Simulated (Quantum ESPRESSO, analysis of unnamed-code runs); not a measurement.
## V_H in MgH2 (P4_2/mnm): configuration coordinates (+1/0) (Quantum ESPRESSO)

How strongly does a change of charge (+1/0) at V_H couple to the lattice of MgH2 (P4_2/mnm)? Model: a cell of 24 host atoms with 1 H taken out.

Method: Quantum ESPRESSO plane-wave DFT, PBEsol, GBRV 1.5 PBEsol potentials; two charge states of a defect supercell and the line between their minima, in Quantum ESPRESSO 7.5.

## Step 1: The structure

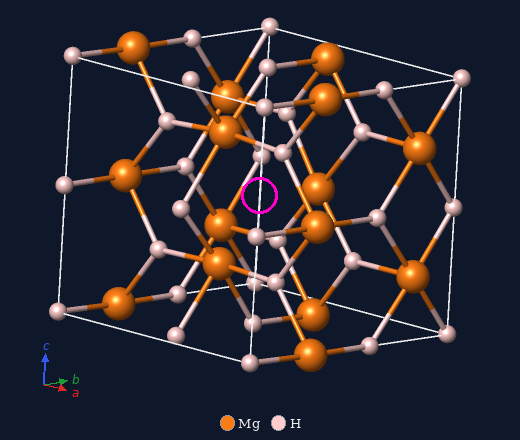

Start, viewed slightly off an axis; magnesium orange, hydrogen pink. A ring marks the centre wherever it is empty. Some periodic images of atoms are drawn too.

The cell holds 23 atoms: 8 Mg and 15 H. Its edges and angles: a = 6.326 Å, b = 6.326 Å, c = 6.013 Å, α = 90.0°, β = 90.0°, γ = 90.0°. It derives from MgH2. Nearest the centre at fractional (0.500, 0.696, 0.250): Mg4 at 1.89 Å, Mg2 at 1.95 Å, Mg15 at 1.99 Å, H11 at 2.42 Å, H6 at 2.72 Å, H20 at 2.73 Å, H16 at 2.73 Å, H8 at 2.74 Å. The cell carries charge +1.

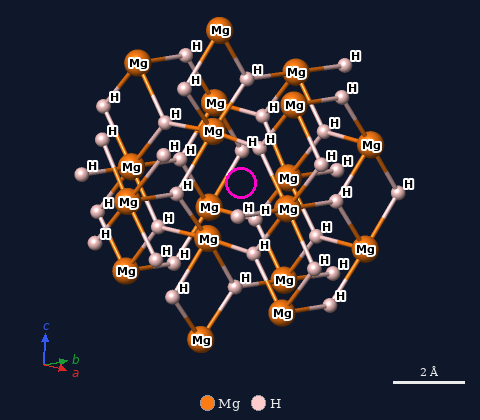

The atoms within 5 Å of the centre. A ring marks the centre wherever it is empty.

The host's cell was relaxed beforehand at this level; the supercell's shortest repeat is 6.0 Å, and it is sampled at the zone centre.

## Step 2: Relaxation at charge +1

Each charge is relaxed from slightly displaced atoms, without symmetry and at a held total moment; a net charge is offset by a uniform background.

pw.in

```
&CONTROL
  calculation = 'relax'
  prefix = 'pwscf'
  outdir = './tmp'
  pseudo_dir = './pseudo'
  tprnfor = .true.
  disk_io = 'low'
  nstep = 90
  forc_conv_thr = 0.00047
  etot_conv_thr = 0.0001
/
&SYSTEM
  ibrav = 0
  nat = 23
  ntyp = 2
  ecutwfc = 45
  ecutrho = 360
  nbnd = 55
  occupations = 'smearing'
  smearing = 'fd'
  degauss = 0.00073499
  tot_charge = 1
  nosym = .true.
/
&ELECTRONS
  conv_thr = 2d-08
  electron_maxstep = 100
  mixing_beta = 0.5
/
&IONS
  ion_dynamics = 'bfgs'
/
ATOMIC_SPECIES
Mg    24.3050 mg_pbesol_v1.4.uspp.F.UPF
H      1.0080 h_pbesol_v1.4.uspp.F.UPF
CELL_PARAMETERS angstrom
   4.4731997705    4.4731997705    0.0000000000
  -4.4731997705    4.4731997705    0.0000000000
   0.0000000000    0.0000000000    6.0128666141
ATOMIC_POSITIONS crystal
Mg     0.0005029549    0.5004988298    0.2493161219
Mg     0.4887223127    0.0036544399    0.2376309427
Mg     0.0023479147    0.0021462349   -0.0012278832
Mg     0.4989048708    0.5093080765    0.0044515416
H      0.1941907402    0.4982631857   -0.0000729731
H      0.6944860698   -0.0034195618   -0.0011415913
H     -0.0053497954    0.1965996514    0.2454055150
H      0.3019066987   -0.0017309008    0.0006767097
H      0.8043753305    0.4994237648   -0.0062784356
H     -0.0009845198    0.8052478130    0.2502826663
H      0.4831673426    0.3132483284    0.2377946850
Mg     0.0004226193    0.5031348966    0.7479854833
Mg     0.5014282866    0.0015373418    0.7485441210
Mg    -0.0000020754    0.0003724953    0.5001591132
Mg     0.4903683410    0.5109082658    0.5169489468
H      0.1944209308    0.5040349093    0.5002977466
H      0.6978525484    0.0044295254    0.5019015715
H     -0.0018858525    0.1977097965    0.7514386389
H      0.5008284810    0.6970355933    0.7498340625
H      0.3079565756    0.0012931599    0.4983144589
H      0.8039897187    0.4988826016    0.5003174902
H     -0.0029617995    0.8054451566    0.7495105596
H      0.5034270533    0.3048391562    0.7466982609
K_POINTS gamma
```

Run with:

```bash
$ OMP_NUM_THREADS=1 mpirun -n 4 pw.x -in pw.in > pw.out
```

What it wrote:

```text
[shortened: banners, details of potentials and solvers, and blank lines are left out]
     gamma-point specific algorithms are used
     bravais-lattice index     =            0
     lattice parameter (alat)  =      11.9545  a.u.
     unit-cell volume          =    1623.8457 (a.u.)^3
     number of atoms/cell      =           23
     number of atomic types    =            2
     number of electrons       =        94.00
     number of Kohn-Sham states=           55
     kinetic-energy cutoff     =      45.0000  Ry
     charge density cutoff     =     360.0000  Ry
     scf convergence threshold =      2.0E-08
     mixing beta               =       0.5000
     number of iterations used =            8  plain     mixing
     energy convergence thresh.=      1.0E-04
     force convergence thresh. =      4.7E-04
     Exchange-correlation= SLA  PW   PSX  PSC
                           (   1   4  10   8   0   0   0)
     nstep                     =           90
     crystal axes: (cart. coord. in units of alat)
               a(1) = (   0.707107   0.707107   0.000000 )
               a(2) = (  -0.707107   0.707107   0.000000 )
               a(3) = (   0.000000   0.000000   0.950492 )
     PseudoPot. # 1 for Mg read from file:
     mg_pbesol_v1.4.uspp.F.UPF
     Pseudo is Ultrasoft, Zval = 10.0
[...]
PseudoPot. # 2 for H  read from file:
     h_pbesol_v1.4.uspp.F.UPF
     Pseudo is Ultrasoft, Zval =  1.0
     atomic species   valence    mass     pseudopotential
     Mg               10.00    24.30500     Mg( 1.00)
     H                 1.00     1.00800     H ( 1.00)
     No symmetry found
     site n.     atom                  positions (alat units)
         1        Mg     tau(   1) = (  -0.3535505   0.3542618   0.2369729  )
         2        Mg     tau(   2) = (   0.3429948   0.3481629   0.2258662  )
         3        Mg     tau(   3) = (   0.0001426   0.0031778  -0.0011671  )
         4        Mg     tau(   4) = (  -0.0073562   0.7129142   0.0042312  )
[...]
number of k points=     1  Fermi-Dirac smearing, width (Ry)=  0.0007
                       cart. coord. in units 2pi/alat
        k(    1) = (   0.0000000   0.0000000   0.0000000), wk =   2.0000000
     Dense  grid:    93585 G-vectors     FFT dimensions: (  75,  75,  72)
     Smooth grid:    33103 G-vectors     FFT dimensions: (  54,  54,  50)
     starting charge      92.5980, renormalised to      94.0000
     Self-consistent Calculation
     iteration #  1     ecut=    45.00 Ry     beta= 0.50
     total energy              =   -1018.47906303 Ry
     estimated scf accuracy    <       1.72626589 Ry
     iteration #  2     ecut=    45.00 Ry     beta= 0.50
     total energy              =   -1018.59853446 Ry
     estimated scf accuracy    <       0.12742504 Ry
     iteration #  3     ecut=    45.00 Ry     beta= 0.50
     total energy              =   -1018.61220530 Ry
     estimated scf accuracy    <       0.00577917 Ry
[...]
estimated scf accuracy    <       0.00005275 Ry
     iteration #  6     ecut=    45.00 Ry     beta= 0.50
     total energy              =   -1018.61294129 Ry
     estimated scf accuracy    <       0.00000122 Ry
     iteration #  7     ecut=    45.00 Ry     beta= 0.50
     total energy              =   -1018.61294149 Ry
     estimated scf accuracy    <       0.00000014 Ry
     iteration #  8     ecut=    45.00 Ry     beta= 0.50
     End of self-consistent calculation
          k = 0.0000 0.0000 0.0000 (  4135 PWs)   bands (ev):
   -72.0750 -71.9608 -71.9406 -71.4055 -71.2308 -71.1290 -71.1108 -71.1088
   -39.1067 -39.0189 -38.9910 -38.9830 -38.9557 -38.9088 -38.8832 -38.8769
   -38.8595 -38.3827 -38.3764 -38.3497 -38.2144 -38.1895 -38.1855 -38.1097
   -38.0956 -38.0951 -38.0947 -38.0891 -38.0698 -38.0645 -38.0594 -38.0503
[...]
the Fermi energy is     3.2408 ev
!    total energy              =   -1018.61294151 Ry
     estimated scf accuracy    <          8.0E-09 Ry
     smearing contrib. (-TS)   =       0.00000000 Ry
     internal energy E=F+TS    =   -1018.61294151 Ry
     The total energy is F=E-TS. E is the sum of the following terms:
     one-electron contribution =    -881.33475344 Ry
     hartree contribution      =     423.83661311 Ry
     xc contribution           =    -142.95284080 Ry
     ewald contribution        =    -418.16196038 Ry
     convergence has been achieved in   8 iterations
     Forces acting on atoms (cartesian axes, Ry/au):
     atom    1 type  1   force =    -0.00156390   -0.00616157   -0.00277251
     atom    2 type  1   force =    -0.01910251    0.03974753    0.02244966
     atom    3 type  1   force =    -0.00734855   -0.00495646   -0.00308027
     atom    4 type  1   force =     0.02600593   -0.02081993   -0.04058476
[...]
Total force =     0.106903     Total SCF correction =     0.000157
     BFGS Geometry Optimization
     Energy error            =      1.1E-02 Ry
     Gradient error          =      4.1E-02 Ry/Bohr
     number of scf cycles    =   1
     number of bfgs steps    =   0
     energy             new  =   -1018.6129415147 Ry
     new trust radius        =       0.0525061960 bohr
     new conv_thr            =       0.0000000200 Ry
ATOMIC_POSITIONS (crystal)
Mg               0.0000459955        0.5002268791        0.2490721199
Mg               0.4899434607        0.0071354044        0.2396066807
Mg               0.0016200761        0.0022877265       -0.0014989703
Mg               0.4992116218        0.5065383391        0.0008797793
[...]
Self-consistent Calculation
[...]
k = 0.0000 0.0000 0.0000 (  4135 PWs)   bands (ev):
[...]
the Fermi energy is     3.1136 ev
!    total energy              =   -1018.66332784 Ry
[...]
convergence has been achieved in   5 iterations
     Forces acting on atoms (cartesian axes, Ry/au):
[...]
Total force =     0.001051     Total SCF correction =     0.000018
[...]
number of scf cycles    =  26
     number of bfgs steps    =  25
     energy             old  =   -1018.6633254360 Ry
     energy             new  =   -1018.6633278400 Ry
     CASE: energy            _new < energy            _old
     new trust radius        =       0.0020853320 bohr
[...]
ATOMIC_POSITIONS (crystal)
[...]
Self-consistent Calculation
     iteration #  1     ecut=    45.00 Ry     beta= 0.50
     total energy              =   -1018.66332967 Ry
     estimated scf accuracy    <       0.00000083 Ry
     iteration #  2     ecut=    45.00 Ry     beta= 0.50
     total energy              =   -1018.66332968 Ry
     estimated scf accuracy    <       0.00000011 Ry
     iteration #  3     ecut=    45.00 Ry     beta= 0.50
     total energy              =   -1018.66332969 Ry
     estimated scf accuracy    <          4.2E-09 Ry
     iteration #  4     ecut=    45.00 Ry     beta= 0.50
     total energy              =   -1018.66332969 Ry
     estimated scf accuracy    <          2.7E-10 Ry
     iteration #  5     ecut=    45.00 Ry     beta= 0.50
     End of self-consistent calculation
          k = 0.0000 0.0000 0.0000 (  4135 PWs)   bands (ev):
   -71.9478 -71.7969 -71.7890 -71.5223 -71.2273 -71.1589 -71.1040 -71.1014
   -38.9710 -38.8967 -38.8637 -38.8186 -38.8015 -38.7749 -38.7337 -38.7206
   -38.7127 -38.5009 -38.4989 -38.4568 -38.2110 -38.1842 -38.1836 -38.1457
   -38.1108 -38.1095 -38.0871 -38.0834 -38.0685 -38.0669 -38.0649 -38.0314
[...]
the Fermi energy is     3.1129 ev
!    total energy              =   -1018.66332969 Ry
     estimated scf accuracy    <          2.9E-11 Ry
     smearing contrib. (-TS)   =       0.00000000 Ry
     internal energy E=F+TS    =   -1018.66332969 Ry
     The total energy is F=E-TS. E is the sum of the following terms:
     one-electron contribution =    -886.04888670 Ry
     hartree contribution      =     426.26898723 Ry
     xc contribution           =    -143.04523861 Ry
     ewald contribution        =    -415.83819161 Ry
     convergence has been achieved in   5 iterations
     Forces acting on atoms (cartesian axes, Ry/au):
     atom    1 type  1   force =    -0.00000075   -0.00002736   -0.00001171
     atom    2 type  1   force =    -0.00012704   -0.00007994   -0.00007662
     atom    3 type  1   force =     0.00014358   -0.00009339    0.00002329
     atom    4 type  1   force =    -0.00004781    0.00009766   -0.00046151
[...]
Total force =     0.000928     Total SCF correction =     0.000016
     Energy error            =      1.9E-06 Ry
     Gradient error          =      4.6E-04 Ry/Bohr
     bfgs converged in  27 scf cycles and  26 bfgs steps
     (criteria: energy <  1.0E-04 Ry, force <  4.7E-04 Ry/Bohr)
     End of BFGS Geometry Optimization
     Final energy             =   -1018.6633296900 Ry
Begin final coordinates
ATOMIC_POSITIONS (crystal)
Mg              -0.0012437252        0.5012210515        0.2493359644
Mg               0.4975179025        0.0484510228        0.2485127232
Mg              -0.0014917632       -0.0000446735       -0.0017857225
Mg               0.4976213933        0.4878717510       -0.0205361400
[...]
End final coordinates
   JOB DONE.
```

It took 70 s on 4 MPI ranks of Arm Neoverse V1, shared host; peak memory 0.58 GiB.

Step by step (22 of 27):

```tsv
step	energy less that of the first step (eV)
0	0.0000
1	-0.1453
2	-0.2838
4	-0.5791
5	-0.6158
6	-0.6314
7	-0.6517
9	-0.6789
10	-0.6807
11	-0.6826
12	-0.6832
14	-0.6838
15	-0.6841
16	-0.6844
17	-0.6846
19	-0.6851
20	-0.6852
21	-0.6853
22	-0.6854
24	-0.6855
25	-0.6855
26	-0.6856
```

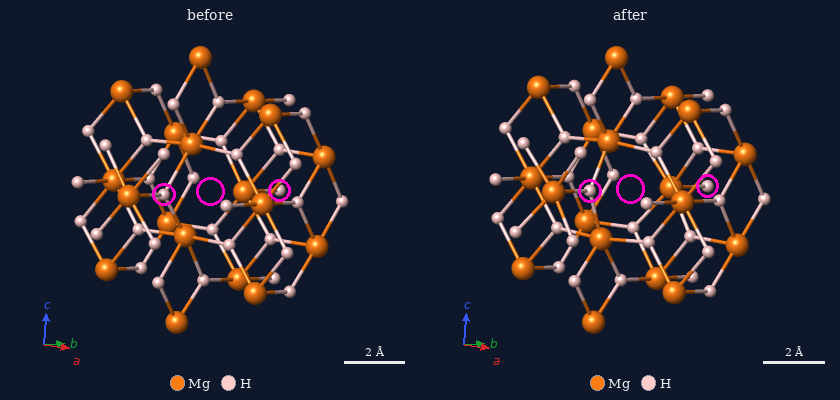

Before and after: the atoms that start within 5 Å of the centre. H11, which moves most, is ringed if it is among them. A ring with no atom in it marks the empty centre.

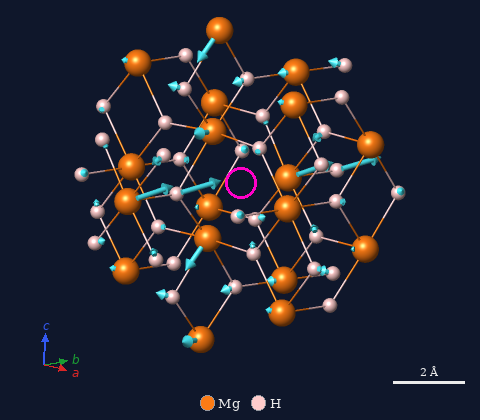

Displacements in the relaxation near the centre, exaggerated; the longest in the cell stands for 0.31 Å. A ring marks the centre wherever it is empty.

The atoms that moved most (Å):

```tsv
atom	dx	dy	dz	length
H11	-0.155	0.262	0.064	0.311
Mg2	-0.161	0.240	0.065	0.296
Mg4	0.090	-0.102	-0.150	0.203
Mg15	0.154	-0.087	0.014	0.177
H23	0.039	-0.081	0.026	0.094
H19	0.061	-0.068	-0.014	0.093
H17	-0.040	-0.052	-0.057	0.087
Mg13	0.049	-0.065	0.002	0.081
```

Final coordinates:

```
CELL_PARAMETERS angstrom
4.47320 4.47320 0.00000
-4.47320 4.47320 0.00000
0.00000 0.00000 6.01287
ATOMIC_POSITIONS crystal
Mg 0.99876 0.50122 0.24934
Mg 0.49752 0.04845 0.24851
Mg 0.99851 0.99996 0.99821
Mg 0.49762 0.48787 0.97946
H 0.19414 0.50243 0.99936
H 0.68760 0.99968 0.00563
H 0.00116 0.19318 0.24861
H 0.30964 0.99929 0.00413
H 0.80117 0.50068 0.00111
H 0.00050 0.81137 0.24943
H 0.49511 0.35990 0.24841
Mg 0.99674 0.49791 0.74928
Mg 0.49970 0.98878 0.74882
Mg 0.99860 0.00082 0.49972
Mg 0.49778 0.48399 0.51923
H 0.19429 0.50143 0.49928
H 0.68758 0.00315 0.49239
H 0.99683 0.19160 0.74923
H 0.50003 0.68260 0.74750
H 0.30967 0.00283 0.49398
H 0.80117 0.50031 0.49751
H 0.99531 0.80403 0.74868
H 0.49870 0.29139 0.75097
```

Levels next to the filling edge at the end (bands from 1, the run's own zero):

```tsv
spin	band	energy (eV)	filled by count
both	43	0.518	yes
both	44	0.997	yes
both	45	1.129	yes
both	46	1.640	yes
both	47	1.954	yes
both	48	5.182	no
both	49	5.527	no
both	50	5.692	no
both	51	5.793	no
both	52	5.929	no
```

From the first step to the last the energy fell by 0.686 eV, and the largest move was 0.31 Å (H11).

## Step 3: Relaxation at charge 0

The state with one electron more starts from the ideal cell with other random displacements.

pw.in

```
&CONTROL
  calculation = 'relax'
  prefix = 'pwscf'
  outdir = './tmp'
  pseudo_dir = './pseudo'
  tprnfor = .true.
  disk_io = 'low'
  nstep = 90
  forc_conv_thr = 0.00047
  etot_conv_thr = 0.0001
/
&SYSTEM
  ibrav = 0
  nat = 23
  ntyp = 2
  ecutwfc = 45
  ecutrho = 360
  nbnd = 56
  occupations = 'smearing'
  smearing = 'fd'
  degauss = 0.00073499
  nspin = 2
  starting_magnetization(1) = 0.05
  starting_magnetization(2) = 0.5
  tot_magnetization = 1
  nosym = .true.
/
&ELECTRONS
  conv_thr = 2d-08
  electron_maxstep = 100
  mixing_beta = 0.3
/
&IONS
  ion_dynamics = 'bfgs'
/
ATOMIC_SPECIES
Mg    24.3050 mg_pbesol_v1.4.uspp.F.UPF
H      1.0080 h_pbesol_v1.4.uspp.F.UPF
CELL_PARAMETERS angstrom
   4.4731997705    4.4731997705    0.0000000000
  -4.4731997705    4.4731997705    0.0000000000
   0.0000000000    0.0000000000    6.0128666141
ATOMIC_POSITIONS crystal
Mg    -0.0002477068    0.5024169708    0.2450296092
Mg     0.4953015446    0.0030672921    0.2656790645
[... 1 atom line left out ...]
Mg     0.5106746909    0.5148695975   -0.0053388629
H      0.1956560712    0.5011003356   -0.0003012800
H      0.6933753883   -0.0015371260   -0.0000287420
[... 4 atom lines left out ...]
H      0.4803847977    0.3189361158    0.2387749762
[... 3 atom lines left out ...]
Mg     0.4956929473    0.4869759047    0.4990123515
[... 7 atom lines left out ...]
H      0.5023069095    0.3018983583    0.7493166747
K_POINTS gamma
```

What it wrote:

```text
[shortened: banners, details of potentials and solvers, and blank lines are left out]
[banner, memory and clock lines left out]
     gamma-point specific algorithms are used
     bravais-lattice index     =            0
     lattice parameter (alat)  =      11.9545  a.u.
     unit-cell volume          =    1623.8457 (a.u.)^3
     number of atoms/cell      =           23
     number of atomic types    =            2
     number of electrons       =        95.00 (up:  48.00, down:  47.00)
     number of Kohn-Sham states=           56
     kinetic-energy cutoff     =      45.0000  Ry
     charge density cutoff     =     360.0000  Ry
     scf convergence threshold =      2.0E-08
     mixing beta               =       0.3000
     number of iterations used =            8  plain     mixing
     energy convergence thresh.=      1.0E-04
     force convergence thresh. =      4.7E-04
     Exchange-correlation= SLA  PW   PSX  PSC
                           (   1   4  10   8   0   0   0)
     nstep                     =           90
     crystal axes: (cart. coord. in units of alat)
               a(1) = (   0.707107   0.707107   0.000000 )
               a(2) = (  -0.707107   0.707107   0.000000 )
               a(3) = (   0.000000   0.000000   0.950492 )
     PseudoPot. # 1 for Mg read from file:
     mg_pbesol_v1.4.uspp.F.UPF
     Pseudo is Ultrasoft, Zval = 10.0
[...]
PseudoPot. # 2 for H  read from file:
     h_pbesol_v1.4.uspp.F.UPF
     Pseudo is Ultrasoft, Zval =  1.0
     atomic species   valence    mass     pseudopotential
     Mg               10.00    24.30500     Mg( 1.00)
[...]
number of scf cycles    =  45
     number of bfgs steps    =  44
     energy             old  =   -1018.3343319567 Ry
     energy             new  =   -1018.3343356213 Ry
     CASE: energy            _new < energy            _old
     new trust radius        =       0.0037765457 bohr
[...]
ATOMIC_POSITIONS (crystal)
Mg              -0.0001042230        0.5113826145        0.2499605554
[...]
Self-consistent Calculation
     iteration #  1     ecut=    45.00 Ry     beta= 0.30
     total energy              =   -1018.33433863 Ry
     estimated scf accuracy    <       0.00000338 Ry
     total magnetization       =     1.00 Bohr mag/cell
[...]
iteration #  6     ecut=    45.00 Ry     beta= 0.30
[...]
k = 0.0000 0.0000 0.0000 (  4135 PWs)   bands (ev):
   -71.6794 -71.5718 -71.5431 -71.5402 -71.5001 -71.4955 -71.4828 -71.3592
[...]
k = 0.0000 0.0000 0.0000 (  4135 PWs)   bands (ev):
   -71.6535 -71.5701 -71.5230 -71.5199 -71.4990 -71.4944 -71.4828 -71.3493
[...]
the spin up/dw Fermi energies are     4.5670    3.3154 ev
!    total energy              =   -1018.33433845 Ry
     estimated scf accuracy    <          8.4E-11 Ry
[...]
total magnetization       =     1.00 Bohr mag/cell
     absolute magnetization    =     1.07 Bohr mag/cell
     convergence has been achieved in   6 iterations
     Forces acting on atoms (cartesian axes, Ry/au):
     atom    1 type  1   force =    -0.00018808   -0.00012898   -0.00003737
[...]
Total force =     0.001127     Total SCF correction =     0.000033
[...]
bfgs converged in  46 scf cycles and  45 bfgs steps
[...]
End of BFGS Geometry Optimization
     Final energy             =   -1018.3343384519 Ry
[...]
ATOMIC_POSITIONS (crystal)
Mg              -0.0001042230        0.5113826145        0.2499605554
```

The job ended after 3.8 min (4 MPI ranks; peak memory 0.64 GiB; 15 min of CPU time).

Relaxation path (22 of 46):

```tsv
step	energy less that of the first step (eV)
0	0.0000
2	-0.0864
4	-0.1535
6	-0.1586
9	-0.1656
11	-0.1679
13	-0.1701
15	-0.1707
17	-0.1713
19	-0.1716
21	-0.1717
24	-0.1720
26	-0.1721
28	-0.1724
30	-0.1726
32	-0.1729
34	-0.1731
36	-0.1733
39	-0.1737
41	-0.1739
43	-0.1740
45	-0.1741
```

The atoms that moved most (Å):

```tsv
atom	dx	dy	dz	length
H11	0.150	0.010	0.072	0.167
Mg4	0.049	-0.150	0.039	0.163
Mg2	0.053	-0.027	-0.099	0.115
H22	-0.064	0.075	-0.021	0.101
H19	0.082	-0.043	0.001	0.093
H10	-0.057	0.067	0.020	0.090
H20	0.082	-0.031	0.018	0.090
H17	0.013	-0.071	-0.013	0.073
```

The relaxed structure:

```
CELL_PARAMETERS angstrom
4.47320 4.47320 0.00000
-4.47320 4.47320 0.00000
0.00000 0.00000 6.01287
ATOMIC_POSITIONS crystal
Mg 0.99990 0.51138 0.24996
Mg 0.49826 0.99411 0.24927
Mg 0.99872 0.00930 0.99896
Mg 0.49935 0.49259 0.00122
H 0.19135 0.50366 0.99972
H 0.68923 0.99764 0.00035
H 0.99903 0.20140 0.24978
H 0.30799 0.99619 0.99991
H 0.80741 0.50489 0.00038
H 0.99947 0.82107 0.24905
H 0.49826 0.30325 0.25073
Mg 0.99899 0.50668 0.74997
Mg 0.49883 0.99267 0.74941
Mg 0.99873 0.00824 0.49960
Mg 0.49915 0.49489 0.49912
H 0.19127 0.50392 0.50005
H 0.68929 0.99377 0.49834
H 0.99842 0.19693 0.74872
H 0.49916 0.68299 0.75111
H 0.30800 0.99233 0.49860
H 0.80709 0.50529 0.49957
H 0.99879 0.81716 0.74963
H 0.49881 0.30197 0.74918
```

(Continued in part 2 of 2.)

[Logs are printed without paths, hosts, clocks, repeated set-up lines and the standing remarks that a program may print on its own settings, such as how far it seeks lower states.]

[Hosts, paths, dates, database ids (printed as entryN), source tags and the programs' standing remarks are cut or masked in the printed files.]
